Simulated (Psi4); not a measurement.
# OF2 (SMILES FOF) at HF/3-21G

Aim: the vertical singlet–triplet gap of OF2 at HF/3-21G, from 2 runs. 

The calculation is run with Psi4 1.11.

**Experimental background.**

NIST CCCBDB quotes, for the gas: dipole moment 0.3 D.

How close the calculation comes is told below.

## (1) The molecule

OF2 has 3 atoms, charge 0, and is taken as a singlet. SMILES: `FOF`. The coordinates come from a PBE0-D4/def2-TZVP relaxation.

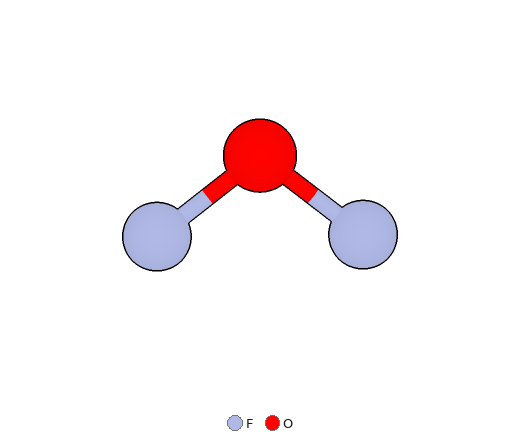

The structure, seen from a chosen angle (fluorine light blue, oxygen red).

## (2) Energy and forces at HF/3-21G

f2o.xyz reads:

```xyz
3
F2O
F      0.953290    -0.339960     0.488270
O      0.000520     0.563910     0.062040
F     -0.953810    -0.223960    -0.550310
```

calc.py reads:

```python
import psi4

psi4.set_memory('2200 MB')
psi4.set_num_threads(1)
psi4.set_output_file('output.dat', False)

with open('f2o.xyz') as f:
    atoms = ''.join(f.readlines()[2:])
m = psi4.geometry('0 1\n' + atoms + 'symmetry c1\nno_reorient\nno_com')

psi4.set_options({
    'basis': '3-21G',
    'puream': True,
    'e_convergence': 1e-09,
    'd_convergence': 1e-08,
    'scf_type': 'pk',
})

e, wfn = psi4.gradient("hf", return_wfn=True)
psi4.oeprop(wfn, "QUADRUPOLE", "LOWDIN_CHARGES", "MAYER_INDICES")
print('gradient / Eh bohr^-1')
print(e.np.round(6))
print(f'energy = {wfn.energy():.10f} Eh')
for k, v in sorted(psi4.core.scalar_variables().items()):
    print(f'{k:45s} {v:18.10f}')
```

Command:

```bash
$ python calc.py
```

output.dat:

```text
[...]
  Running in c1 symmetry.
[...]
  Nuclear repulsion =   74.899326329014301
[...]
  Multiplicity = 1
[...]
  Nalpha       = 13
  Nbeta        = 13
[...]
    Number of basis functions: 27
[...]
   @RHF iter   1:  -271.93300389963503   -8.01126e-01   1.43661e-02 ADIIS/DIIS
[...]
   @RHF iter  12:  -272.00725333484547   -5.68434e-13   7.75186e-09 DIIS
[...]
    Orbital Energies [Eh]
    ---------------------
    Doubly Occupied:
       1A    -26.270133     2A    -26.270073     3A    -20.715139
       4A     -1.763089     5A     -1.628076     6A     -1.261190
       7A     -0.814885     8A     -0.791682     9A     -0.784643
      10A     -0.709359    11A     -0.661364    12A     -0.627369
      13A     -0.561579
[...]
  @RHF Final Energy:  -272.00725333484547
   => Energetics <=
    Nuclear Repulsion Energy =             74.8993263290143005
    One-Electron Energy =                -528.0959957886133225
    Two-Electron Energy =                 181.1894161247535919
    Total Energy =                       -272.0072533348454726
[...]
  -Total Gradient:
     Atom            X                  Y                   Z
    ------   -----------------  -----------------  -----------------
       1       -0.031168175426     0.033590121982    -0.013502953868
       2       -0.000049289853    -0.063377498102    -0.006967551063
       3        0.031217465279     0.029787376120     0.020470504932
[...]
 Multipole Moments:
 ------------------------------------------------------------------------------------
     Multipole            Electronic (a.u.)      Nuclear  (a.u.)        Total (a.u.)
 ------------------------------------------------------------------------------------
 L = 1.  Multiply by 2.5417464519 to convert [e a0] to [Debye]
 Dipole X            :          0.0010685           -0.0009827            0.0000858
 Dipole Y            :          1.1535518           -1.0658055            0.0877463
 Dipole Z            :          0.1268949           -0.1172386            0.0096563
 Magnitude           :                                                    0.0882760
 L = 2.  Multiply by 1.3450342976 to convert [e a0^2] to [Debye ang]
 Quadrupole XX       :        -69.2264324           58.4463333          -10.7800991
 Quadrupole XY       :          3.5536183           -3.5419277            0.0116907
[...]
```

On the terminal:

```text
gradient / Eh bohr^-1
[[-3.1168e-02  3.3590e-02 -1.3503e-02]
 [-4.9000e-05 -6.3377e-02 -6.9680e-03]
 [ 3.1217e-02  2.9787e-02  2.0471e-02]]
energy = -272.0072533348 Eh
CURRENT ENERGY                                   -272.0072533348
CURRENT REFERENCE ENERGY                         -272.0072533348
DD SOLVATION ENERGY                                 0.0000000000
HF KINETIC ENERGY                                 270.9547600248
HF POTENTIAL ENERGY                              -542.9620133596
HF TOTAL ENERGY                                  -272.0072533348
HF VIRIAL RATIO                                     2.0038843876
NUCLEAR REPULSION ENERGY                           74.8993263290
ONE-ELECTRON ENERGY                              -528.0959957886
PCM POLARIZATION ENERGY                             0.0000000000
PE ENERGY                                           0.0000000000
SCF ITERATION ENERGY                             -272.0072533348
SCF ITERATIONS                                     12.0000000000
SCF TOTAL ENERGY                                 -272.0072533348
TWO-ELECTRON ENERGY                               181.1894161248
```

Wall time 4.5 s (1 thread of Intel Xeon at 2.50GHz (Skylake/Cascade Lake), shared host); peak memory 0.18 GiB.

## (3) The triplet, same level

f2o.xyz is that of step 2.

run.py reads:

```python
import numpy as np
from ase.calculators.psi4 import Psi4
from ase.io import read

mol = read('f2o.xyz')
calc = Psi4(atoms=mol, method='hf', basis='3-21G', memory='2200MB', num_threads=1, charge=0, multiplicity=3, label='psi4-calc', reference='uhf')
calc.psi4.set_options({'puream': True, 'e_convergence': 1e-09, 'd_convergence': 1e-08, 'scf_type': 'pk', 'maxiter': 100})
mol.calc = calc

forces = mol.get_forces()
print(f'energy: {mol.get_potential_energy():.6f} eV')
print('forces / eV A^-1')
print(np.round(forces, 5))
```

Command:

```bash
$ python run.py
```

psi4-calc.dat:

```text
[...]
  Running in c1 symmetry.
[...]
  Nuclear repulsion =   74.899326329014286
[...]
  Multiplicity = 3
[...]
  Nalpha       = 14
  Nbeta        = 12
[...]
    Number of basis functions: 27
[...]
   @UHF iter   1:  -271.78310260007356   -6.51224e-01   1.58652e-02 ADIIS/DIIS
[...]
   @UHF iter  23:  -271.87568035653146   -2.27374e-13   7.08986e-09 DIIS
[...]
   @S^2 Observed:                2.106152578E+00
[...]
    Orbital Energies [Eh]
    ---------------------
    Alpha Occupied:
       1A    -26.213587     2A    -26.213377     3A    -20.757111
       4A     -1.799650     5A     -1.637626     6A     -1.344304
       7A     -0.882864     8A     -0.878526     9A     -0.836908
      10A     -0.690338    11A     -0.663036    12A     -0.652545
      13A     -0.620215    14A     -0.418202
    Alpha Virtual:
      15A      0.153857    16A      1.537223    17A      1.635526
      18A      1.748703    19A      2.114635    20A      2.186998
      21A      2.247124    22A      2.332238    23A      2.345277
      24A      2.437769    25A      2.649744    26A      3.620762
[...]
  @UHF Final Energy:  -271.87568035653146
   => Energetics <=
    Nuclear Repulsion Energy =             74.8993263290142863
    One-Electron Energy =                -528.5570886200732730
    Two-Electron Energy =                 181.7820819345274970
    Total Energy =                       -271.8756803565314613
  UHF NO Occupations:
  HONO-2 :   12  A 1.9489672
  HONO-1 :   13  A 1.0000000
[...]
 Multipole Moments:
 ------------------------------------------------------------------------------------
     Multipole            Electronic (a.u.)      Nuclear  (a.u.)        Total (a.u.)
 ------------------------------------------------------------------------------------
 L = 1.  Multiply by 2.5417464519 to convert [e a0] to [Debye]
 Dipole X            :         -0.0003239            0.0004386            0.0001147
 Dipole Y            :         -0.0033482            0.4756448            0.4722966
 Dipole Z            :         -0.0005452            0.0523290            0.0517838
 Magnitude           :                                                    0.4751269
[...]
  -Total Gradient:
     Atom            X                  Y                   Z
    ------   -----------------  -----------------  -----------------
       1       -0.185264259868     0.107975643969    -0.090302092071
       2        0.000249752857    -0.193049513651    -0.021002903722
       3        0.185014507011     0.085073869682     0.111304995792
[...]
```

Standard output:

```text
energy: -7398.114089 eV
forces / eV A^-1
[[ 9.52667 -5.55233  4.64352]
 [-0.01284  9.92701  1.08001]
 [-9.51383 -4.37467 -5.72353]]
```

Wall time 5.7 s (1 thread of Intel Xeon at 2.50GHz (Skylake/Cascade Lake), shared host); peak memory 0.19 GiB.

## (4) Outcome

At HF/3-21G:

```
                                        quantity          value
                           singlet: total energy  -272.00725 Eh
                          singlet: dipole moment         0.22 D
                            singlet: HOMO energy      -15.28 eV
                            singlet: LUMO energy        4.54 eV
                          singlet: HOMO–LUMO gap       19.82 eV
               singlet: largest force on an atom     3.279 eV/Å
                           triplet: total energy  -271.87568 Eh
                          triplet: dipole moment         1.21 D
     triplet: HOMO energy (highest over α and β)      -11.38 eV
      triplet: LUMO energy (lowest over α and β)        1.26 eV
                                   triplet: ⟨S²⟩          2.106
               triplet: largest force on an atom    11.964 eV/Å
vertical energy of the triplet above the singlet       3.580 eV
```

At this shape the triplet lies 3.58 eV (345 kJ/mol) above the singlet. The largest force (singlet) is 3.28 eV/Å: the shape isn't a stationary point for this species at this level. At HF/3-21G: The measured dipole moment is 0.30 D (NIST CCCBDB); the computed value is 0.08 D (25 %) too low. ⟨S²⟩ (triplet) is 2.11 where a pure triplet has 2.00: the reference is spin-contaminated.
